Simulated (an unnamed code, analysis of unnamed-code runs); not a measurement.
# A hop of P in CdP2 (Pna2_1), charge 0

How high is the barrier when P changes place in CdP2 (Pna2_1)? The case: V_P hop (3.6 Å), charge 0, in a cell of 72 host atoms with 1 P taken out.

Main program and level: unnamed code; plane-wave PAW DFT, PBEsol; nudged elastic band between two relaxed defect structures.

## Step 1: The structure

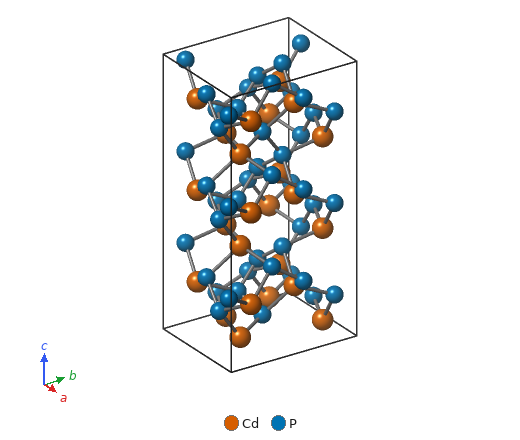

The starting structure, seen from a free direction (cadmium orange, phosphorus blue).

The cell holds 71 atoms: 24 Cd and 47 P. Its edges and angles: a = 11.234 Å, b = 11.234 Å, c = 15.470 Å, α = 90.0°, β = 90.0°, γ = 122.7°. It derives from CdP2 (space group Pna2_1). Nearest the centre at fractional (0.249, 0.250, 0.551): P37 at 1.26 Å, P42 at 1.78 Å, P62 at 2.61 Å, Cd32 at 2.68 Å, P39 at 3.12 Å, Cd30 at 3.34 Å, Cd27 at 3.49 Å, Cd31 at 3.60 Å.

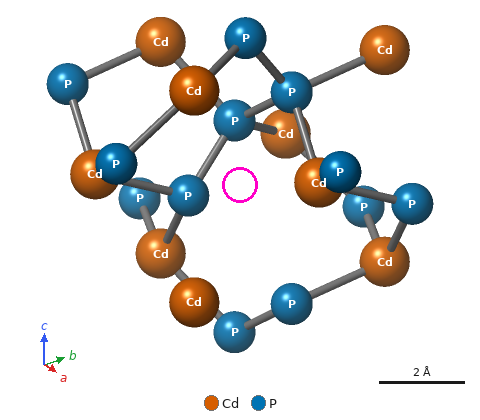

The atoms within 5 Å of the centre. A ring marks the middle of the ideal hop wherever no atom is near it. Bonds to atoms that aren't drawn are left out.

The cell's shortest repeat is 10.8 Å.

## Step 2: Relaxation of the start point, charge 0

The ends come first: from an unrelaxed start the top is counted from too high an energy, and the barrier comes out too low. Small random displacements break the symmetry of the ideal sites, so that the defect can distort if it gains by it. The cell holds an odd number of electrons, so the run is spin-polarised with the moment held at 1 μB.

Input file q0_M1.start/input.yaml:

```yaml
crystal:
  lattice:
    - [9.85872905, 5.38505584, 0.0]
    - [-9.85872905, 5.38505584, 0.0]
    - [0.0, 0.0, 15.46973576]
  atoms:
    - { symbol: Cd, position: [0.37345677, 0.02584606, 0.08246477] }
    - { symbol: Cd, position: [0.87345677, 0.52584606, 0.08246477] }
    - { symbol: Cd, position: [0.12654323, 0.47415394, 0.24913144] }
    - { symbol: Cd, position: [0.62654323, 0.97415394, 0.24913144] }
    - { symbol: Cd, position: [0.47415394, 0.62654323, 0.08246477] }
    - { symbol: Cd, position: [0.97415394, 0.12654323, 0.08246477] }
    - { symbol: Cd, position: [0.02584606, 0.87345677, 0.24913144] }
    - { symbol: Cd, position: [0.52584606, 0.37345677, 0.24913144] }
    - { symbol: P, position: [0.36766131, 0.86131821, 0.19911451] }
    - { symbol: P, position: [0.86766131, 0.36131821, 0.19911451] }
    - { symbol: P, position: [0.13233869, 0.63868179, 0.03244785] }
    - { symbol: P, position: [0.63233869, 0.13868179, 0.03244785] }
    - { symbol: P, position: [0.13868179, 0.13233869, 0.19911451] }
    - { symbol: P, position: [0.63868179, 0.63233869, 0.19911451] }
    - { symbol: P, position: [0.36131821, 0.36766131, 0.03244785] }
    - { symbol: P, position: [0.86131821, 0.86766131, 0.03244785] }
    - { symbol: P, position: [0.34095011, 0.21968677, 0.13418772] }
    - { symbol: P, position: [0.84095011, 0.71968677, 0.13418772] }
    - { symbol: P, position: [0.15904989, 0.28031323, 0.30085438] }
    - { symbol: P, position: [0.65904989, 0.78031323, 0.30085438] }
    - { symbol: P, position: [0.28031323, 0.65904989, 0.13418772] }
    - { symbol: P, position: [0.78031323, 0.15904989, 0.13418772] }
    - { symbol: P, position: [0.21968677, 0.84095011, 0.30085438] }
    - { symbol: P, position: [0.71968677, 0.34095011, 0.30085438] }
    - { symbol: Cd, position: [0.37345677, 0.02584606, 0.4157981] }
    - { symbol: Cd, position: [0.87345677, 0.52584606, 0.4157981] }
    - { symbol: Cd, position: [0.12654323, 0.47415394, 0.58246477] }
    - { symbol: Cd, position: [0.62654323, 0.97415394, 0.58246477] }
    - { symbol: Cd, position: [0.47415394, 0.62654323, 0.4157981] }
    - { symbol: Cd, position: [0.97415394, 0.12654323, 0.4157981] }
    - { symbol: Cd, position: [0.02584606, 0.87345677, 0.58246477] }
    - { symbol: Cd, position: [0.52584606, 0.37345677, 0.58246477] }
    - { symbol: P, position: [0.36766131, 0.86131821, 0.53244785] }
    - { symbol: P, position: [0.86766131, 0.36131821, 0.53244785] }
    - { symbol: P, position: [0.13233869, 0.63868179, 0.36578118] }
    - { symbol: P, position: [0.63233869, 0.13868179, 0.36578118] }
    - { symbol: P, position: [0.13868179, 0.13233869, 0.53244785] }
    - { symbol: P, position: [0.63868179, 0.63233869, 0.53244785] }
    - { symbol: P, position: [0.36131821, 0.36766131, 0.36578118] }
    - { symbol: P, position: [0.86131821, 0.86766131, 0.36578118] }
    - { symbol: P, position: [0.84095011, 0.71968677, 0.46752105] }
    - { symbol: P, position: [0.15904989, 0.28031323, 0.63418772] }
    - { symbol: P, position: [0.65904989, 0.78031323, 0.63418772] }
    - { symbol: P, position: [0.28031323, 0.65904989, 0.46752105] }
    - { symbol: P, position: [0.78031323, 0.15904989, 0.46752105] }
    - { symbol: P, position: [0.21968677, 0.84095011, 0.63418772] }
    - { symbol: P, position: [0.71968677, 0.34095011, 0.63418772] }
    - { symbol: Cd, position: [0.37345677, 0.02584606, 0.74913144] }
    - { symbol: Cd, position: [0.87345677, 0.52584606, 0.74913144] }
    - { symbol: Cd, position: [0.12654323, 0.47415394, 0.9157981] }
    - { symbol: Cd, position: [0.62654323, 0.97415394, 0.9157981] }
    - { symbol: Cd, position: [0.47415394, 0.62654323, 0.74913144] }
    - { symbol: Cd, position: [0.97415394, 0.12654323, 0.74913144] }
    - { symbol: Cd, position: [0.02584606, 0.87345677, 0.9157981] }
    - { symbol: Cd, position: [0.52584606, 0.37345677, 0.9157981] }
    - { symbol: P, position: [0.36766131, 0.86131821, 0.86578118] }
    - { symbol: P, position: [0.86766131, 0.36131821, 0.86578118] }
    - { symbol: P, position: [0.13233869, 0.63868179, 0.69911451] }
    - { symbol: P, position: [0.63233869, 0.13868179, 0.69911451] }
    - { symbol: P, position: [0.13868179, 0.13233869, 0.86578118] }
    - { symbol: P, position: [0.63868179, 0.63233869, 0.86578118] }
    - { symbol: P, position: [0.36131821, 0.36766131, 0.69911451] }
    - { symbol: P, position: [0.86131821, 0.86766131, 0.69911451] }
    - { symbol: P, position: [0.34095011, 0.21968677, 0.80085438] }
    - { symbol: P, position: [0.84095011, 0.71968677, 0.80085438] }
    - { symbol: P, position: [0.15904989, 0.28031323, 0.96752105] }
    - { symbol: P, position: [0.65904989, 0.78031323, 0.96752105] }
    - { symbol: P, position: [0.28031323, 0.65904989, 0.80085438] }
    - { symbol: P, position: [0.78031323, 0.15904989, 0.80085438] }
    - { symbol: P, position: [0.21968677, 0.84095011, 0.96752105] }
    - { symbol: P, position: [0.71968677, 0.34095011, 0.96752105] }
basis:
  ecutwfc: 420
  xc_grid: 2
hamiltonian:
  xc: pbesol
kpoints:
  mp_grid: { grid: [1, 1, 1], shift: [0.25, 0.25, 0.25] }
magnetization:
  spin_polarized: true
  initial_magnetization: 1
  spin_locking: { lock_magnetization: hard }
scf:
  occupations: { method: fixed }
  max_iter: 100
output:
  forces: true
relax:
  f_tol: 0.02
  max_steps: 70
  random_displacement: { amplitude: 0.03, seed: 843 }
```

Launch:

```console
$ dft run input.yaml --threads 32 --pin off --max-ram 84787MiB --backend cuda --events-out ev --progress --plain --runs-dir out --max-vram 78GiB
```

Numbers of over 12 decimals in the logs are rounded to 6 here.

The log of the run:

```text
[...]
Engine: dft, aarch64-unknown-linux-gnu
[...]
Pseudopotential: Cd, paw, valence charge 20, recommended cutoff 420 eV (normal), Cd.paw
Pseudopotential: P, paw, valence charge 5, recommended cutoff 420 eV (normal), P.paw
Functional definition: PBEsol
[...]
Crystal: 71 atoms, lattice volume = 1642.571 Å³
Basis set: ecut = 420 eV, 32099 PW (Γ), exchange–correlation on 160×160×216 points (8 copies of the dense FFT grid, shifted against one another)
Bands: 430, of which v1, the nominal top of the filled ones, is band 358 counted from 1 (357 counted from 0)
[...]
k-points: 1
[...]
Functional: x = pbesol(κ = 0.804, μ = 0.123457), c = pbesol(β = 0.046)
[...]
SCF iter   2: F=—  HF=-231211.004688 eV  |F-HF|=—  |Δ(HF+E_count)|=    7.96e0  Δρ=1.41e-2 (↑1.41e-2 ↓1.38e-2)  dr2=1.95e1  dr2_m=2.34e-2  M=1.000 μB ∫|m|=1.023 μB  β_m=0.56  ethr=3.10e-3  ⟨swp⟩=3.0  H [...]
[...]
SCF iter   9: F=-231205.260296 eV  HF=-231205.260296 eV  |F-HF|=4.06e-7  |Δ(HF+E_count)|=   1.43e-5  Δρ=7.36e-6 (↑7.30e-6 ↓7.36e-6)  dr2=4.63e-6  dr2_m=8.89e-9  M=1.000 μB ∫|m|=1.142 μB  ethr=1.40e-9  [...]
SCF 1 converged in 9 iterations: F = -231205.260296 eV  dr2 = 4.63e-6
[...]
relax step   1: F+E_penalty+E_count = -231205.26029558 eV  Δ(F+E_penalty+E_count) = +0.000e0 eV  max|allowed force component| = 6.972e-1 eV/Å  Δτ_max = 0.0000 Å  (9 SCF iters, dr2 threshold 1.00e-5 eV [...]
[...]
SCF iter   1: F=—  HF=-231205.812741 eV  |F-HF|=—  |Δ(HF+E_count)|=         —  Δρ=1.67e-3 (↑1.66e-3 ↓1.67e-3)  dr2=1.58e-1  dr2_m=6.29e-3  M=1.000 μB ∫|m|=1.113 μB  β_m=0.30  ethr=2.20e-5  ⟨swp⟩=2.5   [...]
[...]
spin=Collinear: Resta preconditioning applied to the charge; magnetization (m = ρ↑ − ρ↓) channel mixes plain (no charge-response kernel on spin).
[...]
SCF 7 converged in 7 iterations: F = -231206.009758 eV  dr2 = 1.46e-8
[...]
SCF converged after 7 iterations
[...]
```

Wall time 6.5 s (1 × NVIDIA GB200 with 32 threads of Arm Neoverse V2, shared host); peak memory 1.5 GiB; 25 s of CPU time.

The steps of the relaxation:

```csv
step,energy less that of the first step (eV),largest force component (eV/Å)
1,0.0000,0.6972
2,-0.5478,0.3710
3,-0.6977,0.1719
4,-0.7319,0.0868
5,-0.7368,0.0732
6,-0.7469,0.0377
7,-0.7495,0.0115
```

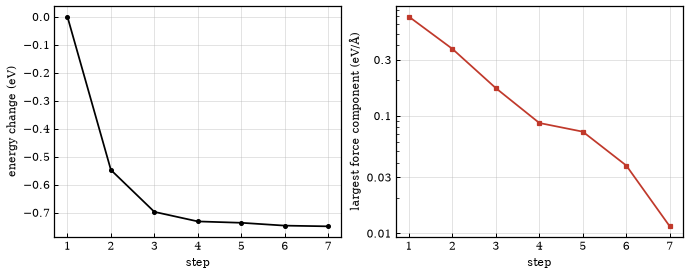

Energy and largest force along the relaxation.

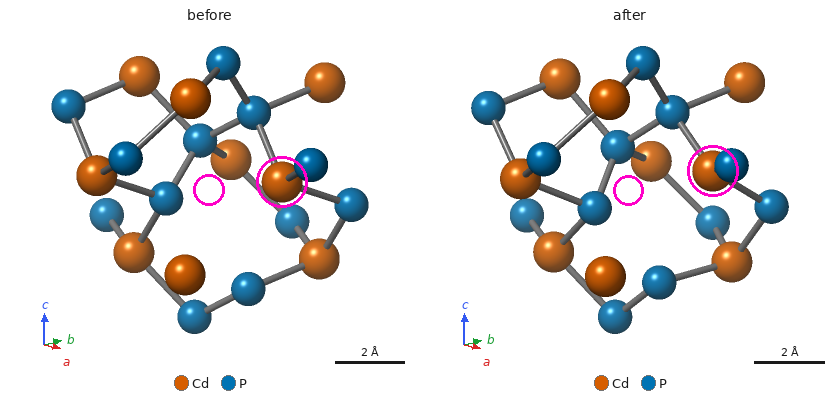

Before and after: the atoms that start within 5 Å of the centre. Cd32, which moves most, is ringed if it is among them. A ring with no atom in it marks the middle of the ideal hop. Bonds to atoms that aren't drawn are left out.

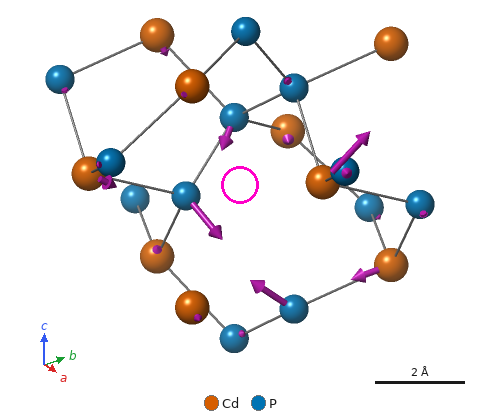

Displacements in the relaxation from the typed sites near the centre, exaggerated, the mean shift taken out; the longest in the cell stands for 0.46 Å. A ring marks the middle of the ideal hop wherever no atom is near it. Bonds to atoms that aren't drawn are left out.

The atoms that moved most (Å, from the sites as typed, ahead of the random displacement, the mean shift of all atoms taken out):

```csv
atom,dx,dy,dz,length
Cd32,-0.030,0.303,0.340,0.457
P37,0.206,0.274,-0.236,0.416
P39,0.175,-0.256,0.220,0.380
Cd29,0.109,-0.206,-0.065,0.242
P42,0.143,-0.048,-0.162,0.221
Cd31,-0.095,0.126,-0.087,0.180
Cd8,-0.069,-0.071,0.105,0.144
Cd27,0.100,0.019,-0.022,0.104
```

Neighbours of P42 at the end:

```csv
atom,distance (Å)
P62,2.185
P37,2.192
Cd27,2.546
Cd53,2.596
P64,3.612
Cd30,3.657
Cd31,3.749
Cd32,3.803
```

This step gave:

```yaml
free_energy: -231206.0098 eV
total_moment: 1 μB
integral_of_the_absolute_spin_density: 1.093 μB
spin_contamination: 0.002025
r_m_s_move_of_the_farther_half_of_the_atoms: 0.02778 Å
largest_move_from_the_ideal_geometry_of_this_structure_a_common_shift_of_the_far_atoms_taken_out: 0.4577 Å
```

The relaxation gained 0.749 eV and ended with a largest force component of 0.011 eV/Å.

## Step 3: Relaxation of the end point, charge 0

The end point is relaxed in the same cell and settings, so that the two energies compare. Atoms more than 3.2 Å from the middle of the hop start where the first relaxation left them, the nearer ones on or close to their ideal places, with small random displacements.

Input file q0_M1.end/input.yaml:

```yaml
crystal:
  lattice:
    - [9.85872905, 5.38505584, 0.0]
    - [-9.85872905, 5.38505584, 0.0]
    - [0.0, 0.0, 15.46973576]
  atoms:
    - { symbol: Cd, position: [0.3737519, 0.02819143, 0.08177916] }
    - { symbol: Cd, position: [0.87423098, 0.5264029, 0.08275455] }
[... 16 atom lines left out ...]
    - { symbol: P, position: [0.16409305, 0.28178183, 0.3021719] }
[... 7 atom lines left out ...]
    - { symbol: Cd, position: [0.13447101, 0.47076116, 0.58090233] }
[... 1 atom line left out ...]
    - { symbol: Cd, position: [0.46172571, 0.60187174, 0.4114436] }
    - { symbol: Cd, position: [0.97882329, 0.12457082, 0.41823649] }
    - { symbol: Cd, position: [0.03383416, 0.88989534, 0.57673972] }
    - { symbol: Cd, position: [0.52584606, 0.37345677, 0.58246477] }
[... 4 atom lines left out ...]
    - { symbol: P, position: [0.13868179, 0.13233869, 0.53244785] }
[... 1 atom line left out ...]
    - { symbol: P, position: [0.36131821, 0.36766131, 0.36578118] }
[... 2 atom lines left out ...]
    - { symbol: P, position: [0.339262, 0.220089, 0.467147] }
[... 10 atom lines left out ...]
    - { symbol: Cd, position: [0.9782175, 0.12950478, 0.74451969] }
[... 8 atom lines left out ...]
    - { symbol: P, position: [0.36131821, 0.36766131, 0.69911451] }
[... 1 atom line left out ...]
    - { symbol: P, position: [0.34180685, 0.21999958, 0.80096959] }
[... 6 atom lines left out ...]
    - { symbol: P, position: [0.72086897, 0.34043679, 0.96777392] }
basis:
  ecutwfc: 420
  xc_grid: 2
hamiltonian:
  xc: pbesol
kpoints:
  mp_grid: { grid: [1, 1, 1], shift: [0.25, 0.25, 0.25] }
magnetization:
  spin_polarized: true
  initial_magnetization: 1
  spin_locking: { lock_magnetization: hard }
scf:
  occupations: { method: fixed }
  max_iter: 100
output:
  forces: true
relax:
  f_tol: 0.02
  max_steps: 70
  random_displacement: { amplitude: 0.01, seed: 843 }
```

The log of the run:

```text
[...]
Crystal: 71 atoms, lattice volume = 1642.571 Å³
Basis set: ecut = 420 eV, 32099 PW (Γ), exchange–correlation on 160×160×216 points (8 copies of the dense FFT grid, shifted against one another)
Bands: 430, of which v1, the nominal top of the filled ones, is band 358 counted from 1 (357 counted from 0)
[...]
k-points: 1
[...]
SCF iter   2: F=—  HF=-231210.870397 eV  |F-HF|=—  |Δ(HF+E_count)|=    7.97e0  Δρ=1.41e-2 (↑1.41e-2 ↓1.38e-2)  dr2=1.95e1  dr2_m=2.21e-2  M=1.000 μB ∫|m|=1.022 μB  β_m=0.56  ethr=3.10e-3  ⟨swp⟩=3.0  H [...]
[...]
SCF iter   9: F=-231205.131008 eV  HF=-231205.131009 eV  |F-HF|=3.56e-7  |Δ(HF+E_count)|=   1.61e-5  Δρ=7.39e-6 (↑7.39e-6 ↓7.37e-6)  dr2=4.70e-6  dr2_m=9.84e-9  M=1.000 μB ∫|m|=1.139 μB  ethr=1.40e-9  [...]
SCF 1 converged in 9 iterations: F = -231205.131008 eV  dr2 = 4.70e-6
[...]
relax step   1: F+E_penalty+E_count = -231205.13100835 eV  Δ(F+E_penalty+E_count) = +0.000e0 eV  max|allowed force component| = 1.405e0 eV/Å  Δτ_max = 0.0000 Å  (9 SCF iters, dr2 threshold 1.00e-5 eV, [...]
[...]
SCF 7 converged in 3 iterations: F = -231206.003658 eV  dr2 = 7.32e-8
[...]
SCF converged after 3 iterations
[...]
```

The job ended after 6.6 s (1 × NVIDIA GB200 with 32 threads; peak memory 1.6 GiB; 24 s of CPU time).

Step by step:

```csv
step,energy less that of the first step (eV),largest force component (eV/Å)
1,0.0000,1.4046
2,-0.6484,0.4804
3,-0.8174,0.1833
4,-0.8585,0.1019
5,-0.8696,0.0575
6,-0.8727,0.0197
7,-0.8727,0.0197
```

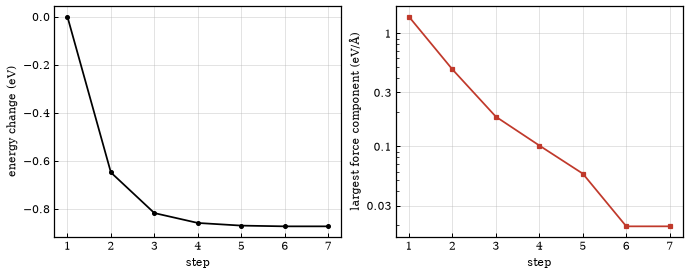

Energy and largest force along the relaxation.

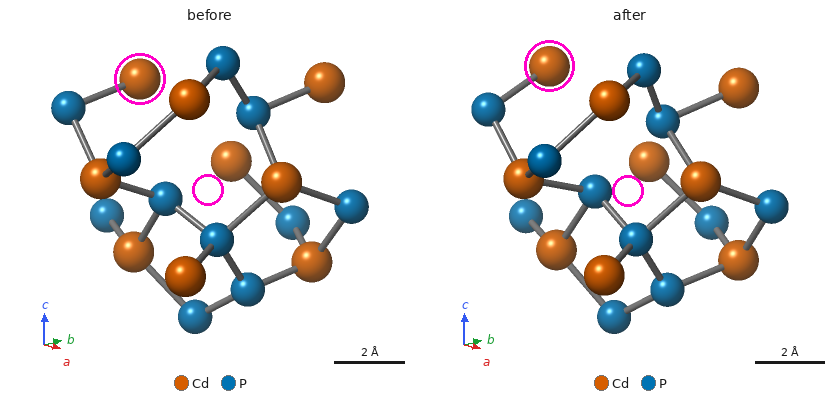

Before and after: the atoms that start within 5 Å of the centre. Cd53, which moves most, is ringed if it is among them. A ring with no atom in it marks the middle of the ideal hop.

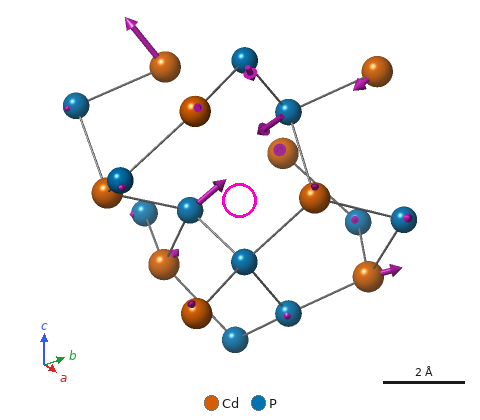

Displacements in the relaxation from the typed sites near the centre, exaggerated; the longest in the cell stands for 0.53 Å. A ring marks the middle of the ideal hop wherever no atom is near it.

The atoms that moved most (Å, from the sites as typed, ahead of the random displacement):

```csv
atom,dx,dy,dz,length
Cd53,0.028,-0.330,0.413,0.529
P62,-0.209,-0.292,-0.243,0.434
P37,-0.169,0.263,0.223,0.384
Cd29,-0.044,0.220,0.060,0.232
P64,-0.139,0.039,-0.173,0.226
Cd52,0.110,-0.135,-0.102,0.202
Cd27,-0.161,-0.055,-0.008,0.170
Cd8,0.081,0.090,-0.107,0.162
```

Neighbours of P42 at the end:

```csv
atom,distance (Å)
P37,2.175
P39,2.198
Cd25,2.529
Cd32,2.587
P19,3.543
Cd30,3.599
P62,3.680
Cd31,3.744
```

Numbers from this step:

| Property | Result |
| --- | --- |
| free energy | -231206.0037 eV |
| total moment | 1 μB |
| integral of the absolute spin density | 1.092 μB |
| spin contamination | 0.001955 |
| r.m.s. move of the farther half of the atoms | 0.03192 Å |
| largest move from the ideal geometry of this structure, a common shift of the far atoms taken out | 0.4595 Å |

The relaxation gained 0.873 eV and ended with a largest force component of 0.020 eV/Å. The end lies 0.006 eV above the start.

(Part 1 of 2 ends here.)

[Logs are printed without paths, hosts, clocks, repeated set-up lines and the standing remarks that a program may print on its own settings, such as how far it seeks lower states.]

[Hosts, paths, dates, database ids (printed as entryN), source tags and the programs' standing remarks are cut or masked in the printed files.]
